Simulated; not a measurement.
**CO2: single points about a listed cell**

A set of self-consistent runs on CO2 under further strains and shifts, swapped elements, distortions that keep the symmetry, other functionals, to map its energy surface near the listed cell.

Program: an electronic-structure code. Level of theory: DFT PBE, scalar-relativistic, plane waves, PAW. These are calculated values, not measurements.

### 1 The system as given

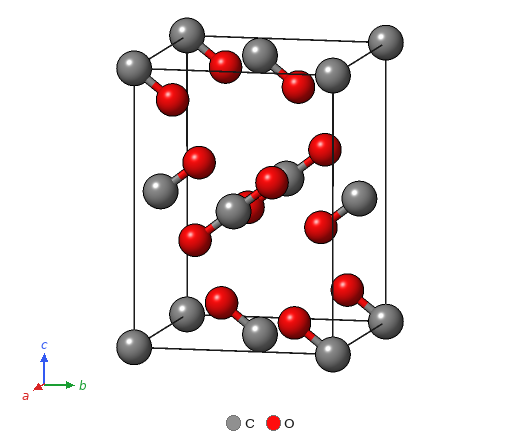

Start, viewed slightly off an axis; carbon grey, oxygen red. Atoms on the faces are drawn again on the opposite ones. The cell drawn here is the conventional one.

As a file:

```cif
data_structure
_symmetry_space_group_name_H-M 'Cmce'
_symmetry_Int_Tables_number 64
_cell_length_a 5.2718
_cell_length_b 4.7748
_cell_length_c 6.5872
_cell_angle_alpha 90.000
_cell_angle_beta 90.000
_cell_angle_gamma 90.000
_cell_volume 165.81
loop_
_atom_site_label
_atom_site_type_symbol
_atom_site_symmetry_multiplicity
_atom_site_Wyckoff_symbol
_atom_site_fract_x
_atom_site_fract_y
_atom_site_fract_z
_atom_site_occupancy
C1 C 4 a 0.00000 0.00000 0.00000 1
O1 O 8 f 0.50000 0.69349 0.89184 1
```

The structure comes from the Materials Project (structure only).

### 2 Another functional, on a distorted cell: r2SCAN

The change: strain xx, yy, zz, yz, xz, xy = +1.2, +2.9, +2.6, +0.0, +0.0, +0.0 %; atoms moved by 0.15 Å root mean square, at most 0.18 Å.

input.yaml

```yaml
crystal:
  lattice:
    - [2.6685965293, -2.4558242507, 0.0]
    - [2.6685965293, 2.4558242507, 0.0]
    - [0.0, 0.0, 6.7592319186]
  atoms:
    - { symbol: C, position: [0.0, 0.0, 0.0] }
    - { symbol: C, position: [0.5, 0.5, 0.5] }
    - { symbol: O, position: [0.7964159333, 0.2035840667, 0.8649306851] }
    - { symbol: O, position: [0.2035840667, 0.7964159333, 0.1350693149] }
    - { symbol: O, position: [0.7035840667, 0.2964159333, 0.3649306851] }
    - { symbol: O, position: [0.2964159333, 0.7035840667, 0.6350693149] }
basis:
  ecutwfc: 500
kpoints:
  mp_grid: { grid: [6, 6, 4] }
hamiltonian:
  xc: r2scan
scf:
  occupations: { method: gaussian, width: 0.02 }
output:
  forces: true
  stress: true
  eigenvalues: true
```

Output, cut to the lines that bear on the results:

```text
Warning: RAYON_NUM_THREADS=1 ignored (pool sized by the plan → 1); use --threads N
[...]
Pseudopotentials: kind: paw
Pseudopotential: C, paw, valence charge 4, recommended cutoff 500 eV (meta_gga), C.paw
Pseudopotential: O, paw, valence charge 6, recommended cutoff 500 eV (meta_gga), O.paw
Functional definition: r2SCAN
[...]
Crystal: 6 atoms, lattice volume = 88.595 Å³
Basis set: ecut = 500 eV, 2265 PW (Γ), exchange–correlation on 108×108×200 points (64 copies of the dense FFT grid, shifted against one another)
Bands: 22, of which v1, the nominal top of the filled ones, is band 16 counted from 1 (15 counted from 0)
Symmetry: 8 space group operations
Space group: Cmce (ITA 64), of the structure as read, at distance tolerance 4.5e-5 Å
k-points: 39 of 144
[...]
SCF iter   1: F=—  HF=-2770.062555 eV  |F-HF|=—  |Δ(HF+E_count)|=         —  Δρ=1.50e-2  dr2=2.15e-1  dr2_τ=3.29e-1  ethr=1.77e-3  ⟨swp⟩=6.5  Hψ=4022  notcnv=0
[...]
SCF iter   7: F=-2770.052700 eV  HF=-2770.052700 eV  |F-HF|=1.95e-9  |Δ(HF+E_count)|=   9.68e-8  Δρ=2.52e-6  dr2=3.88e-9  dr2_τ=3.75e-10  ethr=2.14e-10  ⟨swp⟩=3.0  Hψ=3065  notcnv=0
[...]
SCF converged after 7 iterations
Free energy (F): -2770.052700 eV
[...]
E sigma→0 (E₀):  -2770.052700 eV
Fermi energy:    0.534803 eV
[...]
--- Forces (eV/Å), atoms counted from 1 ---
  atom   1  C      0.00000000     0.00000000     0.00000000
  atom   2  C      0.00000000     0.00000000     0.00000000
  atom   3  O      0.00000000    -8.04875808     7.49930078
  atom   4  O     -0.00000000     8.04875808    -7.49930078
  atom   5  O     -0.00000000     8.04875808     7.49930078
  atom   6  O      0.00000000    -8.04875808    -7.49930078
[...]
--- Stress (GPa, compression-positive) ---
        0.394459       0.000000       0.000000
        0.000000     -57.292992       0.000000
        0.000000       0.000000     -47.533875
  P = ⅓ Tr σ = -34.8108 GPa (-348.108 kbar)
--- Band table (eV; the first three rows and the last of 39) ---
  k-point 0: bands = ["-22.0141", "-21.6880", "-20.8941", "-20.6675", "-8.7737", "-8.4767", "-6.8088", "-6.3208", "-4.5499", "-4.3582", "-4.2585", "-4.1561", "-2.9940", "-2.8755", "-2.3996", "-2.3290", "3.0087", "3.1385", "3.3294", "3.7879", "4.3764"]
[...]
```

Wall time 11 s (1 thread of an Arm CPU, shared host); peak memory 0.51 GiB.

### 3 One element swapped, cell strained: O → S, first probe

The change: S takes all sites of O, and lengths are scaled by 1.225 as a first guess of the size; strain xx, yy, zz, yz, xz, xy = -0.7, +2.5, +2.1, +0.0, +0.0, +0.0 %; atoms moved by 0.15 Å root mean square, at most 0.18 Å.

input.yaml

```yaml
crystal:
  lattice:
    - [3.2073247254, -2.9979733511, 0.0]
    - [3.2073247254, 2.9979733511, 0.0]
    - [0.0, 0.0, 8.2426175982]
  atoms:
    - { symbol: C, position: [0.0, 0.0, 0.0] }
    - { symbol: C, position: [0.5, 0.5, 0.5] }
    - { symbol: S, position: [0.8319899353, 0.1680100647, 0.8709469747] }
    - { symbol: S, position: [0.1680100647, 0.8319899353, 0.1290530253] }
    - { symbol: S, position: [0.6680100647, 0.3319899353, 0.3709469747] }
    - { symbol: S, position: [0.3319899353, 0.6680100647, 0.6290530253] }
basis:
  ecutwfc: 420
kpoints:
  mp_grid: { grid: [4, 4, 2] }
hamiltonian:
  xc: pbe
scf:
  occupations: { method: gaussian, width: 0.1 }
output:
  forces: true
  stress: true
  eigenvalues: true
```

Output, cut to the lines that bear on the results:

```text
Warning: RAYON_NUM_THREADS=1 ignored (pool sized by the plan → 1); use --threads N
[...]
Pseudopotentials: kind: paw
Pseudopotential: C, paw, valence charge 4, recommended cutoff 420 eV (normal), C.paw
Pseudopotential: S, paw, valence charge 6, recommended cutoff 420 eV (normal), S.paw
Functional definition: PBE
[...]
Crystal: 6 atoms, lattice volume = 158.513 Å³
Basis set: ecut = 420 eV, 3119 PW (Γ), exchange–correlation on 60×60×120 points (8 copies of the dense FFT grid, shifted against one another)
Bands: 22, of which v1, the nominal top of the filled ones, is band 16 counted from 1 (15 counted from 0)
Symmetry: 8 space group operations
Space group: Cmce (ITA 64), of the structure as read, at distance tolerance 5.4e-5 Å
k-points: 14 of 32
[...]
SCF iter   1: F=—  HF=-4107.109003 eV  |F-HF|=—  |Δ(HF+E_count)|=         —  Δρ=1.29e-3  dr2=2.16e-3  ethr=1.77e-3  ⟨swp⟩=7.0  Hψ=1736  notcnv=0
[...]
SCF converged after 7 iterations
Free energy (F): -4107.096065 eV
[...]
E sigma→0 (E₀):  -4107.096065 eV
Fermi energy:    2.227253 eV
[...]
--- Forces (eV/Å), atoms counted from 1 ---
  atom   1  C     -0.00000000     0.00000000     0.00000000
  atom   2  C      0.00000000     0.00000000     0.00000000
  atom   3  S      0.00000000     4.43770731    -4.61716648
  atom   4  S      0.00000000    -4.43770731     4.61716648
  atom   5  S      0.00000000    -4.43770731    -4.61716648
  atom   6  S      0.00000000     4.43770731     4.61716648
[...]
--- Stress (GPa, compression-positive) ---
        0.882331       0.000000       0.000000
        0.000000      19.031569       0.000000
        0.000000       0.000000      21.137593
  P = ⅓ Tr σ = 13.6838 GPa (136.838 kbar)
--- Band table (eV; the first three rows and the last of 14) ---
  k-point 0: bands = ["-15.4476", "-15.3107", "-12.9927", "-12.8012", "-5.9407", "-5.3170", "-4.4848", "-3.6998", "-3.0722", "-2.9769", "-2.9499", "-2.9101", "-0.4794", "-0.4133", "0.1649", "0.3032", "3.7221", "3.9434", "4.8849", "4.9434"]
[...]
```

It took 2.5 s on 1 thread of an Arm CPU, shared host; peak memory 0.35 GiB.

### 4 One element swapped, cell strained: O → S

input.yaml, as its differences from that of step 3:

```diff
@@ -15,3 +15,3 @@
 kpoints:
-  mp_grid: { grid: [4, 4, 2] }
+  mp_grid: { grid: [6, 6, 4] }
 hamiltonian:
@@ -19,3 +19,3 @@
 scf:
-  occupations: { method: gaussian, width: 0.1 }
+  occupations: { method: gaussian, width: 0.02 }
 output:
```

Output, cut to the lines that bear on the results:

```text
Warning: RAYON_NUM_THREADS=1 ignored (pool sized by the plan → 1); use --threads N
[...]
Pseudopotentials: kind: paw
Pseudopotential: C, paw, valence charge 4, recommended cutoff 420 eV (normal), C.paw
Pseudopotential: S, paw, valence charge 6, recommended cutoff 420 eV (normal), S.paw
Functional definition: PBE
[...]
Crystal: 6 atoms, lattice volume = 158.513 Å³
Basis set: ecut = 420 eV, 3119 PW (Γ), exchange–correlation on 60×60×120 points (8 copies of the dense FFT grid, shifted against one another)
Bands: 22, of which v1, the nominal top of the filled ones, is band 16 counted from 1 (15 counted from 0)
Symmetry: 8 space group operations
Space group: Cmce (ITA 64), of the structure as read, at distance tolerance 5.4e-5 Å
k-points: 39 of 144
[...]
SCF iter   1: F=—  HF=-4107.109227 eV  |F-HF|=—  |Δ(HF+E_count)|=         —  Δρ=1.27e-3  dr2=2.11e-3  ethr=1.77e-3  ⟨swp⟩=7.5  Hψ=4987  notcnv=0
[...]
SCF converged after 6 iterations
Free energy (F): -4107.096787 eV
[...]
E sigma→0 (E₀):  -4107.096787 eV
Fermi energy:    2.224064 eV
[...]
--- Forces (eV/Å), atoms counted from 1 ---
  atom   1  C     -0.00000000    -0.00000000     0.00000000
  atom   2  C     -0.00000000    -0.00000000     0.00000000
  atom   3  S      0.00000000     4.43726200    -4.61824473
  atom   4  S      0.00000000    -4.43726200     4.61824473
  atom   5  S      0.00000000    -4.43726200    -4.61824473
  atom   6  S      0.00000000     4.43726200     4.61824473
[...]
--- Stress (GPa, compression-positive) ---
        0.880744       0.000000       0.000000
        0.000000      19.028863       0.000000
        0.000000       0.000000      21.124166
  P = ⅓ Tr σ = 13.6779 GPa (136.779 kbar)
--- Band table (eV; the first three rows and the last of 39) ---
  k-point 0: bands = ["-15.4478", "-15.3109", "-12.9930", "-12.8015", "-5.9409", "-5.3172", "-4.4849", "-3.7001", "-3.0723", "-2.9771", "-2.9500", "-2.9102", "-0.4796", "-0.4136", "0.1645", "0.3029", "3.7219", "3.9433", "4.8847", "4.9433"]
[...]
```

Wall time 6.1 s (1 thread of an Arm CPU, shared host); peak memory 0.4 GiB.

### 5 One element swapped, cell strained: C → Si, first probe

What differs from the listed cell: Si takes all sites of C, and lengths are scaled by 1.101 as a first guess of the size; strain xx, yy, zz, yz, xz, xy = -2.9, -2.9, -2.9, +0.0, +0.0, +0.0 %.

input.yaml

```yaml
crystal:
  lattice:
    - [2.8190966689, -2.5532914876, 0.0]
    - [2.8190966689, 2.5532914876, 0.0]
    - [0.0, 0.0, 7.0449575976]
  atoms:
    - { symbol: Si, position: [0.0, 0.0, 0.0] }
    - { symbol: Si, position: [0.5, 0.5, 0.5] }
    - { symbol: O, position: [0.80650857, 0.19349143, 0.89184339] }
    - { symbol: O, position: [0.19349143, 0.80650857, 0.10815661] }
    - { symbol: O, position: [0.69349143, 0.30650857, 0.39184339] }
    - { symbol: O, position: [0.30650857, 0.69349143, 0.60815661] }
basis:
  ecutwfc: 420
kpoints:
  mp_grid: { grid: [6, 6, 4] }
hamiltonian:
  xc: pbe
scf:
  occupations: { method: gaussian, width: 0.1 }
output:
  forces: true
  stress: true
  eigenvalues: true
```

Output, cut to the lines that bear on the results:

```text
[...]
SCF converged after 7 iterations
Free energy (F): -3523.574724 eV
[...]
E sigma→0 (E₀):  -3523.574724 eV
Fermi energy:    0.559526 eV
[...]
--- Forces (eV/Å), atoms counted from 1 ---
  atom   1  Si    -0.00000000     0.00000000     0.00000000
  atom   2  Si    -0.00000000     0.00000000     0.00000000
  atom   3  O      0.00000000    27.10937723   -20.80871922
  atom   4  O      0.00000000   -27.10937723    20.80871922
  atom   5  O      0.00000000   -27.10937723   -20.80871922
  atom   6  O      0.00000000    27.10937723    20.80871922
[...]
--- Stress (GPa, compression-positive) ---
       -2.017199       0.000000      -0.000000
        0.000000     168.116778       0.000000
       -0.000000       0.000000      96.828660
  P = ⅓ Tr σ = 87.6427 GPa (876.427 kbar)
--- Band table (eV; the first three rows and the last of 39) ---
  k-point 0: bands = ["-19.1670", "-19.0122", "-17.5303", "-17.4391", "-3.5028", "-3.0863", "-2.9204", "-2.5853", "-2.4497", "-2.3582", "-2.3246", "-2.2528", "-2.1046", "-1.9500", "-1.6378", "-1.6183", "2.6758", "4.6179", "7.8188", "8.4532", "8.4945"]
[...]
```

Run time: 4.1 s. Hardware: 1 thread of an Arm CPU, shared host; peak memory 0.35 GiB.

### 6 One element swapped, cell strained: C → Si

input.yaml, as its differences from that of step 5:

```diff
@@ -19,3 +19,3 @@
 scf:
-  occupations: { method: gaussian, width: 0.1 }
+  occupations: { method: gaussian, width: 0.02 }
 output:
```

Output, cut to the lines that bear on the results:

```text
Warning: RAYON_NUM_THREADS=1 ignored (pool sized by the plan → 1); use --threads N
[...]
Pseudopotentials: kind: paw
Pseudopotential: Si, paw, valence charge 4, recommended cutoff 420 eV (normal), Si.paw
Pseudopotential: O, paw, valence charge 6, recommended cutoff 420 eV (normal), O.paw
Functional definition: PBE
[...]
Crystal: 6 atoms, lattice volume = 101.419 Å³
Basis set: ecut = 420 eV, 2003 PW (Γ), exchange–correlation on 54×54×96 points (8 copies of the dense FFT grid, shifted against one another)
Bands: 22, of which v1, the nominal top of the filled ones, is band 16 counted from 1 (15 counted from 0)
Symmetry: 8 space group operations
Space group: Cmce (ITA 64), of the structure as read, at distance tolerance 4.7e-5 Å
k-points: 39 of 144
[...]
SCF iter   1: F=—  HF=-3523.615702 eV  |F-HF|=—  |Δ(HF+E_count)|=         —  Δρ=2.17e-2  dr2=2.37e-1  ethr=1.77e-3  ⟨swp⟩=7.0  Hψ=5006  notcnv=0
[...]
SCF iter   7: F=-3523.574724 eV  HF=-3523.574724 eV  |F-HF|=6.10e-9  |Δ(HF+E_count)|=   4.54e-7  Δρ=1.85e-6  dr2=2.80e-9  ethr=3.13e-10  ⟨swp⟩=7.6  Hψ=3774  notcnv=0
[...]
SCF converged after 7 iterations
Free energy (F): -3523.574724 eV
[...]
E sigma→0 (E₀):  -3523.574724 eV
Fermi energy:    0.559522 eV
[...]
--- Forces (eV/Å), atoms counted from 1 ---
  atom   1  Si    -0.00000000     0.00000000     0.00000000
  atom   2  Si    -0.00000000    -0.00000000     0.00000000
  atom   3  O      0.00000000    27.10935963   -20.80870585
  atom   4  O     -0.00000000   -27.10935963    20.80870585
  atom   5  O     -0.00000000   -27.10935963   -20.80870585
  atom   6  O      0.00000000    27.10935963    20.80870585
[...]
--- Stress (GPa, compression-positive) ---
       -2.017131       0.000000      -0.000000
        0.000000     168.116625       0.000000
       -0.000000       0.000000      96.828582
  P = ⅓ Tr σ = 87.6427 GPa (876.427 kbar)
--- Band table (eV; the first three rows and the last of 39) ---
[... band rows left out ...]
[...]
```

It took 4.1 s on 1 thread of an Arm CPU, shared host; peak memory 0.35 GiB.

### 7 A distortion of lower symmetry

The change: strain xx, yy, zz, yz, xz, xy = -1.8, +1.1, +1.3, +1.9, +0.0, +0.0 %; atoms moved by 0.10 Å root mean square, at most 0.13 Å.

input.yaml

```yaml
crystal:
  lattice:
    - [2.5881221594, -2.4131140561, -0.0443097379]
    - [2.5881221594, 2.4131140561, 0.0443097379]
    - [0.0, 0.1222579663, 6.6724788251]
  atoms:
    - { symbol: C, position: [-0.0227486617, 0.0227486617, -0.0073126021] }
    - { symbol: C, position: [0.5067787571, 0.4932212429, 0.4813333053] }
    - { symbol: O, position: [0.798375549, 0.201624451, 0.9022999768] }
    - { symbol: O, position: [0.2033090725, 0.7966909275, 0.1207724665] }
    - { symbol: O, position: [0.6914044151, 0.3085955849, 0.40287706] }
    - { symbol: O, position: [0.322880868, 0.677119132, 0.6000297935] }
basis:
  ecutwfc: 420
kpoints:
  mp_grid: { grid: [6, 6, 4] }
hamiltonian:
  xc: pbe
scf:
  occupations: { method: gaussian, width: 0.02 }
output:
  forces: true
  stress: true
  eigenvalues: true
```

Output, cut to the lines that bear on the results:

```text
Warning: RAYON_NUM_THREADS=1 ignored (pool sized by the plan → 1); use --threads N
[...]
Pseudopotentials: kind: paw
Pseudopotential: C, paw, valence charge 4, recommended cutoff 420 eV (normal), C.paw
Pseudopotential: O, paw, valence charge 6, recommended cutoff 420 eV (normal), O.paw
Functional definition: PBE
[...]
Crystal: 6 atoms, lattice volume = 83.317 Å³
Basis set: ecut = 420 eV, 1623 PW (Γ), exchange–correlation on 48×48×90 points (8 copies of the dense FFT grid, shifted against one another)
Bands: 22, of which v1, the nominal top of the filled ones, is band 16 counted from 1 (15 counted from 0)
Symmetry: 2 space group operations
Space group: Cm (ITA 8), of the structure as read, at distance tolerance 4.4e-5 Å
k-points: 47 of 144 (time reversal used)
[...]
SCF iter   1: F=—  HF=-2766.598861 eV  |F-HF|=—  |Δ(HF+E_count)|=         —  Δρ=8.97e-3  dr2=4.41e-2  ethr=1.77e-3  ⟨swp⟩=6.2  Hψ=5228  notcnv=0
[...]
SCF iter   8: F=-2766.597031 eV  HF=-2766.597031 eV  |F-HF|=1.74e-8  |Δ(HF+E_count)|=   5.10e-7  Δρ=1.27e-5  dr2=5.47e-8  ethr=3.13e-10  ⟨swp⟩=7.3  Hψ=4583  notcnv=0
[...]
SCF converged after 8 iterations
Free energy (F): -2766.597031 eV
[...]
E sigma→0 (E₀):  -2766.597031 eV
Fermi energy:    1.772383 eV
[...]
--- Forces (eV/Å), atoms counted from 1 ---
  atom   1  C      0.00000000   -21.64178955    16.07192284
  atom   2  C      0.00000000    15.01040286    11.27972038
  atom   3  O      0.00000000    14.97405129   -10.69934403
  atom   4  O      0.00000000     6.56683555    -5.44129613
  atom   5  O      0.00000000   -13.76212512    -9.27056175
  atom   6  O      0.00000000    -1.14718356    -1.94050412
[...]
--- Stress (GPa, compression-positive) ---
        2.383323       0.000000       0.000000
        0.000000      34.734279       5.754017
        0.000000       5.754016      11.670039
  P = ⅓ Tr σ = 16.2625 GPa (162.625 kbar)
--- Band table (eV; the first three rows and the last of 47) ---
[... band rows left out ...]
[...]
```

Wall time 6.9 s (1 thread of an Arm CPU, shared host); peak memory 0.35 GiB.

### 8 A change within the space group

What differs from the listed cell: strain xx, yy, zz, yz, xz, xy = +2.2, +8.9, +3.6, +0.0, +0.0, +0.0 %; atoms moved by 0.10 Å root mean square, at most 0.12 Å.

input.yaml

```yaml
crystal:
  lattice:
    - [2.6942703046, -2.6003083745, 0.0]
    - [2.6942703046, 2.6003083745, 0.0]
    - [0.0, 0.0, 6.8258941287]
  atoms:
    - { symbol: C, position: [0.0, 0.0, 0.0] }
    - { symbol: C, position: [0.5, 0.5, 0.5] }
    - { symbol: O, position: [0.8301265933, 0.1698734067, 0.8990967678] }
    - { symbol: O, position: [0.1698734067, 0.8301265933, 0.1009032322] }
    - { symbol: O, position: [0.6698734067, 0.3301265933, 0.3990967678] }
    - { symbol: O, position: [0.3301265933, 0.6698734067, 0.6009032322] }
basis:
  ecutwfc: 420
kpoints:
  mp_grid: { grid: [6, 6, 4] }
hamiltonian:
  xc: pbe
scf:
  occupations: { method: gaussian, width: 0.02 }
output:
  forces: true
  stress: true
  eigenvalues: true
  populations: true
```

Output, cut to the lines that bear on the results:

```text
Warning: RAYON_NUM_THREADS=1 ignored (pool sized by the plan → 1); use --threads N
[...]
Pseudopotentials: kind: paw
Pseudopotential: C, paw, valence charge 4, recommended cutoff 420 eV (normal), C.paw
Pseudopotential: O, paw, valence charge 6, recommended cutoff 420 eV (normal), O.paw
Functional definition: PBE
[...]
Crystal: 6 atoms, lattice volume = 95.644 Å³
Basis set: ecut = 420 eV, 1859 PW (Γ), exchange–correlation on 54×54×96 points (8 copies of the dense FFT grid, shifted against one another)
Bands: 22, of which v1, the nominal top of the filled ones, is band 16 counted from 1 (15 counted from 0)
Symmetry: 8 space group operations
Space group: Cmce (ITA 64), of the structure as read, at distance tolerance 4.6e-5 Å
k-points: 39 of 144
[...]
SCF iter   1: F=—  HF=-2769.240486 eV  |F-HF|=—  |Δ(HF+E_count)|=         —  Δρ=4.59e-3  dr2=6.71e-3  ethr=1.77e-3  ⟨swp⟩=6.4  Hψ=4309  notcnv=0
[...]
SCF converged after 6 iterations
Free energy (F): -2769.244971 eV
[...]
E sigma→0 (E₀):  -2769.244971 eV
Fermi energy:    0.835556 eV
[...]
--- Forces (eV/Å), atoms counted from 1 ---
  atom   1  C      0.00000000    -0.00000000     0.00000000
  atom   2  C      0.00000000    -0.00000000     0.00000000
  atom   3  O     -0.00000000     4.69171313    -3.66956271
  atom   4  O     -0.00000000    -4.69171313     3.66956271
  atom   5  O      0.00000000    -4.69171313    -3.66956271
  atom   6  O     -0.00000000     4.69171313     3.66956271
[...]
--- Stress (GPa, compression-positive) ---
        0.903515       0.000000       0.000000
        0.000000      28.235062       0.000000
        0.000000       0.000000      17.320373
  P = ⅓ Tr σ = 15.4863 GPa (154.863 kbar)
--- Band table (eV; the first three rows and the last of 39) ---
[... band rows left out ...]
[...]
--- Löwdin populations: 6 sites ---
  site symbol       q [e]
     0      C      3.1998
     1      C      3.1998
     2      O      6.2735
     3      O      6.2735
     4      O      6.2735
     5      O      6.2735
  spilling = 0.015820 (of n_electrons = 32.000000)
```

Wall time 4.7 s (1 thread of an Arm CPU, shared host); peak memory 0.34 GiB.

By site:

```tsv
atom	Löwdin electrons
C1	3.20
C2	3.20
O3	6.27
O4	6.27
O5	6.27
O6	6.27
```

The Löwdin counts miss 0.51 of the 32 electrons, which the atomic orbitals do not span, so they are no charges.

### 9 Results

```
step                                             case  energy (meV/atom)  pressure (GPa)  largest force (eV/Å)  gap on the mesh (eV)
                             listed cell, run earlier                  0             2.7                  0.14                  6.64
   2  another functional, on a distorted cell: r2SCAN                n/a           -34.8                 11.00                  4.95
   4        one element swapped, cell strained: O → S                n/a            13.7                  6.40                  2.93
   6       one element swapped, cell strained: C → Si                n/a            87.6                 34.17                  4.23
   7                   a distortion of lower symmetry             +515.5            16.3                 26.96                  5.79
   8                  a change within the space group              +74.2            15.5                  5.96                  6.87
```

Energies are counted from the listed cell, with the smearing taken to zero. Other atoms or functionals have another zero of energy (n/a). 

What this shows: At the listed geometry the pressure is 2.7 GPa and the largest force 0.14 eV/Å: not this functional's equilibrium. No comparable point lies below the listed cell. The costliest is step 7, at 515 meV/atom. Among the distorted cells of the listed formula and level the largest force, 26.96 eV/Å, acts on C1 in step 7. Among the distorted cells of the listed formula and level the gap runs from 5.79 eV to 6.87 eV. Where forces pass 15 eV/Å atoms stand far too close, the PAW spheres overlap strongly and those numbers are rough.

These are semilocal Kohn-Sham gaps, which aren't the measured quantity. Such gaps usually fall short of the measured ones.
